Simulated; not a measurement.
# V_C (+1) in a 96-atom cell of SiC (F-43m), part 2 of 2

How does the lattice of SiC (F-43m) respond to V_C at charge +1, and which states lie at the filling edge? The model is a cell of 96 host atoms with 1 C taken out.

Plane-wave PAW DFT, r2SCAN; relaxation and single points of a defect supercell at fixed charge in a uniform background.

So far: The starting structure; Relaxation, r2SCAN.

## Step 3: Single point

Level of this step: plane-wave PAW DFT, r2SCAN; single point of a charged defect supercell on the structure relaxed with r2SCAN; PAW set soft_1.

The relaxed structure is kept and the sampling changed to a 2×2×2 shifted mesh. This run also reports how far each state near the gap is spread, and the spin density at the nuclei.

The sampling is now a 2×2×2 shifted mesh.

The input, qp1_M1.point/input.yaml:

```yaml
crystal:
  checkpoint: "../qp1_M1.relax.run"
  host: checkpoint
total_charge: 1
basis:
  ecutwfc: 500
  xc_grid: 2
hamiltonian:
  xc: r2scan
  pseudopotentials: { kind: paw, paw: { folder: soft_1 } }
kpoints:
  mp_grid: { grid: [2, 2, 2], shift: [0.5, 0.5, 0.5] }
magnetization:
  spin_polarized: true
  initial_magnetization: 1
  spin_locking: { lock_magnetization: hard }
scf:
  occupations: { method: fermi_dirac, width: 0.01 }
  max_iter: 100
output:
  forces: true
  eigenvalues: true
  charged_corrections:
    epsilon: 7.06
    static_epsilon: 10.43
    defect_position: [0.416667, 0.5625, 0.5625]
  eigenstates: { localisation: true }
  populations: true
  efg: {}
checkpoint:
  read: "../qp1_M1.relax.run"
  write: "../qp1_M1.point.run"
  compress: false
  write_wavefunctions: false
  write_every: 100000
```

The run is started by

```
$ dft run input.yaml --threads 4 --pin off --max-ram 15073MiB --backend cpu --events-out ev --progress --plain --runs-dir out
```

Numbers of over 12 decimals in the logs are rounded to 6 here.

Log:

```text
[...]
crystal.checkpoint: the structure is that of <dir>, a `relax` run, at its step 14: its result, under r2scan at a charge of 1 e; 95 atoms read, 0 with a starting moment; crystal.structure_sha256 for this input is
[...]
Crystal: 95 atoms, lattice volume = 992.252 Å³
Basis set: ecut = 500 eV, 25191 PW (Γ), exchange–correlation on 144×180×180 points (8 copies of the dense FFT grid, shifted against one another)
Bands: 285, of which v1, the nominal top of the filled ones, is band 190 counted from 1 (189 counted from 0)
Symmetry: 1 space group operations
[...]
k-points: 4 of 8 (time reversal used)
[...]
Stability of the state it starts from, as read at its close in the collinear treatment: not read, because the mixer in use, unlike msr1, does not test its closes by its own steps (another_mixer); its run was given moments
Starting moments: Σ|m| = 1 μB on 95 of 95 sites; this step starts from the density that it was given
[...]
SCF iter  11: F=-42538.292037 eV  HF=-42538.292037 eV  |F-HF|=5.68e-10  |Δ(HF+E_count)|=   1.48e-8  Δρ=3.48e-7 (↑3.47e-7 ↓3.48e-7)  dr2=3.33e-9  dr2_τ=1.55e-11  dr2_m=2.20e-10  M=1.000 μB ∫|m|=1.178 μB  ethr=6.02e-12  ⟨swp⟩=4.2  Hψ=5822  notcnv=0
SCF 1 converged in 11 iterations: F = -42538.292037 eV  dr2 = 3.33e-9
[...]
this state was not tested for a lower state beside it, because the mixer in use, unlike msr1, does not test its closes by its own steps (another_mixer; see scf.mixing.algorithm and scf.lower_state_search)
SCF converged after 11 iterations
Magnetization: 1.0000 μB (190.0000 up, 189.0000 down)
Absolute magnetization: 1.1827 μB (∫|ρ↑−ρ↓|, with the PAW one-centre terms)
[...]
Per-site moments (μB) at R_I (Å): [(1.0576284496562164e-5, 0.777781), (7.730016216658175e-5, 0.776786), (5.6610494254481426e-5, 0.776786), [... 92 left out ...]
Free energy (F): -42538.292037 eV
[...]
Internal energy: -42538.292037 eV  (E = F + TS)
E sigma→0 (E₀):  -42538.292037 eV
Fermi energy:    11.043129 (↑ 11.043235, ↓ 10.275325) eV
[...]
--- Forces (eV/Å), atoms counted from 1 ---
  atom   1  Si     0.05602380    -0.01156534    -0.01134725
  atom   2  C     -0.04420318     0.00248809     0.00280617
  [... 19 atoms left out ...]
  atom  22  C     -0.02314686     0.01118951     0.01219093
  [... 25 atoms left out ...]
  atom  48  C      0.00315071    -0.01478727     0.01852314
  [... 4 atoms left out ...]
  atom  53  Si     0.00160325    -0.05632848    -0.06081209
  atom  54  Si     0.05669583    -0.00530632     0.09034579
  atom  55  C     -0.05710042     0.04607492     0.02614293
  [... 3 atoms left out ...]
  atom  59  C      0.00448280     0.01836986    -0.01578395
  atom  60  Si     0.05940758     0.08281619     0.00448360
  atom  61  C     -0.06080762     0.02934924     0.04467583
  [... 22 atoms left out ...]
  atom  84  Si     0.02379719     0.02689961     0.03239150
  atom  85  C     -0.05778547     0.00069809     0.00621819
  [... 10 atoms left out ...]
  max |Σ_I F_I| component: 1.76e-2 eV/Å
--- PAW observables at the nuclei: V_zz in 10²¹ V/m², potentials from the cell's mean, atoms counted from 1 ---
  [... 42 lines on atoms farther from the defect left out ...]
  atom  22  C  V_zz =    +1.209260   η = 0.2851   by run symmetry: allowed
            electrostatic potential = -418.021386 V   contact ρ = 865.674325 e/Å³   contact ρ_s (e/Å³): all electrons -0.009913, valence -0.009271
  [... 50 lines on atoms farther from the defect left out ...]
  atom  48  C  V_zz =    +1.027787   η = 0.2648   by run symmetry: allowed
[...]
atom  53  Si V_zz =    +5.583318   η = 0.3714   by run symmetry: allowed
[...]
atom  54  Si V_zz =    +5.680462   η = 0.2693   by run symmetry: allowed
[...]
atom  55  C  V_zz =    +0.489867   η = 0.4592   by run symmetry: allowed
[...]
atom  59  C  V_zz =    +1.030376   η = 0.2613   by run symmetry: allowed
[...]
atom  60  Si V_zz =    +5.668917   η = 0.2705   by run symmetry: allowed
[...]
atom  61  C  V_zz =    +0.492466   η = 0.4522   by run symmetry: allowed
[...]
atom  84  Si V_zz =    +5.417117   η = 0.3745   by run symmetry: allowed
[...]
atom  85  C  V_zz =    +1.212257   η = 0.3028   by run symmetry: allowed
[...]
--- Charged-cell corrections in eV (Makov–Payne, q = +1.000 e, ε = 7.060 of the electrons, 10.430 with the ions) ---
[...]
E_corr1          = +0.291298  (monopole, q²α_M/2εL)
  F Makov-Payne    = n/a  (the rows are of the electrons' constant alone; dft place-levels tells what screens the charge)
[...]
--- Band table (eV; the first three rows and the last of 8) ---
[...]
[... further k-points left out ...]
--- Löwdin populations: 95 sites ---
  site symbol       q [e]    m [muB]
     0     Si      2.9414     0.0001
     1      C      4.9661     0.0002
  [... 19 atoms left out ...]
    21      C      4.9297     0.0006
  [... 25 atoms left out ...]
    47      C      4.9347     0.0011
  [... 4 atoms left out ...]
    52     Si      3.1795     0.1510
    53     Si      3.1778     0.1688
    54      C      4.9482     0.0221
  [... 3 atoms left out ...]
    58      C      4.9345     0.0011
    59     Si      3.1784     0.1677
    60      C      4.9480     0.0220
  [... 22 atoms left out ...]
    83     Si      3.1828     0.1755
    84      C      4.9296    -0.0001
  [... 10 atoms left out ...]
  spilling = 0.010114 (of n_electrons = 379.000000)
```

It took 5.3 min on 4 threads of Arm Neoverse V2, shared host; peak memory 7.4 GiB.

The column dr2 measures how far the density is from self-consistency, as an energy; F and HF (Harris–Foulkes) agree once it is small.

Under r2SCAN at a 2×2×2 shifted mesh the largest force component on this structure is 0.09 eV/Å.

From eigenstates.tsv, first k-point; energies on the run's zero. The participation number counts the atoms that a state is spread over, of 95; bands count from 0.

```csv
spin,band,energy (eV),occupation,participation,largest share on,share
down,183,8.673,1.00,61.1,C75,0.04
down,184,8.738,1.00,64.1,C16,0.03
down,185,8.749,1.00,57.7,C65,0.04
down,186,8.887,1.00,63.4,C4,0.03
down,187,9.092,1.00,61.8,C34,0.03
down,188,9.176,1.00,55.9,C67,0.03
down,189,11.447,0.00,62.2,Si84,0.07
down,190,11.569,0.00,19.6,Si53,0.11
down,191,11.821,0.00,14.5,Si53,0.19
down,192,11.998,0.00,10.5,Si54,0.20
down,193,12.407,0.00,91.0,Si13,0.01
up,184,8.729,1.00,63.8,C16,0.03
up,185,8.744,1.00,55.9,C65,0.04
up,186,8.878,1.00,63.3,C4,0.03
up,187,9.079,1.00,60.3,C34,0.03
up,188,9.170,1.00,55.3,C67,0.03
up,189,10.712,1.00,15.2,Si84,0.13
up,190,11.361,0.00,40.8,Si53,0.09
up,191,11.655,0.00,19.5,Si53,0.15
up,192,11.799,0.00,9.6,Si54,0.21
up,193,12.397,0.00,91.0,Si13,0.01
up,194,12.502,0.00,88.7,Si84,0.02
```

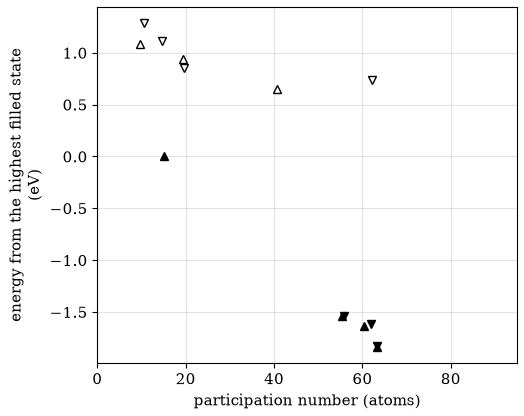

States next to the filling edge at the first k-point: energy against spread. Filled marks are occupied, open marks empty; triangles up and down are the spins.

Under r2SCAN at the first k-point of a 2×2×2 shifted mesh, the highest filled state is spin up, spread over 15 of 95 atoms, and the lowest empty one, 0.65 eV above it, is spin up, spread over 41 of 95 atoms.

Löwdin populations of the atoms near the centre, and their excess over far atoms of the same element, which can also hold differences between inequivalent host sites (the log counts sites from 0):

```csv
atom,distance from the centre (Å),electrons,excess
Si53,1.93,3.180,0.239
Si60,1.93,3.178,0.238
Si54,1.94,3.178,0.237
Si84,1.94,3.183,0.242
C48,3.02,4.935,-0.030
C59,3.02,4.935,-0.031
C85,3.03,4.930,-0.036
C22,3.04,4.930,-0.035
```

The atoms' spheres hold 0.34 of the 1 μB, none over 0.04 μB.

Contact couplings A = (2/3) μ0 ge μB gN μN ρs / (2S h), for each element's most abundant magnetic isotope:

```csv
atom,isotope,distance from the centre (Å),contact spin density (e/Å³),A (MHz)
Si84,29Si,1.94,1.21,-159.9
Si54,29Si,1.94,1.12,-147.7
Si60,29Si,1.93,1.12,-147.3
Si53,29Si,1.93,1.07,-141.4
C55,13C,3.10,0.125,20.8
C61,13C,3.10,0.124,20.7
C52,13C,3.10,0.124,20.6
C46,13C,3.10,0.123,20.6
C83,13C,3.10,0.117,19.5
C77,13C,3.10,0.117,19.5
```

From the caveats of place-levels on the r2SCAN run of this state at a 2×2×2 shifted mesh, each cut to its opening words:

- charge +1 (1 μB): it parts from the run at its places by a charge that spreads by about 1.7 Å along one vector (1.3 Å or more is wide), by its potential at epsilon 7.06, taken [...]
- charge +1 (1 μB): flagged: stability check not made

## Step 4: What came out

| Quantity | Value |
| --- | --- |
| charge | +1 |
| total moment | 1.00 μB, locked in the input |
| energy gained in the first finished relaxation of this state as set up | 3.21 eV, from the randomly displaced start |
| largest displacement from the ideal sites | 0.10 Å |
| atoms nearest to the centre | Si 1.93, Si 1.93, Si 1.94, Si 1.94, C 3.02, C 3.02, C 3.03, C 3.04 Å |
| highest filled state at the first k-point | spin up, spread over 15 of 95 atoms |
| lowest empty state at the first k-point | 0.65 eV above it, spin up, spread over 41 of 95 atoms |

**Reading.** At charge +1 the cell relaxes by 3.21 eV from its start (a figure that depends in part on that start) in its first finished relaxation; after the last one (r2SCAN) atoms stand up to 0.10 Å from the ideal sites; at the first k-point the highest filled state is spread over 15 of 95 atoms and the lowest empty one lies 0.65 eV above it. place-levels (r2SCAN) holds charge +1 at 1 μB, and puts (+2/+1) at 1.27 eV and (+1/0) at 1.59 eV above the valence top, with a gap of 1.70 eV. The energy fell by 3.213 eV from the randomly displaced start; against the sites as typed, Si84 ends farthest off, by 0.10 Å. Against a neutral run at the same places, place-levels reads the difference in charge as wide (1.65 Å where it is widest against the cell, wide from 1.31 Å); the carrier so read can be that of either run. Keep in mind: r2SCAN makes the gap too small and tends to spread out bound carriers.

[Logs are printed without paths, hosts, clocks, repeated set-up lines and the standing remarks that a program may print on its own settings, such as how far it seeks lower states.]

[Hosts, paths, dates, database ids (printed as entryN), source tags and the programs' standing remarks are cut or masked in the printed files.]

[A defect's name tells the site on which it was built; relaxed atoms can leave that site.]

[For some hosts the program warned that the k-mesh of the response run may be too coarse for force constants and the static dielectric constant; such warnings are not shown here.]
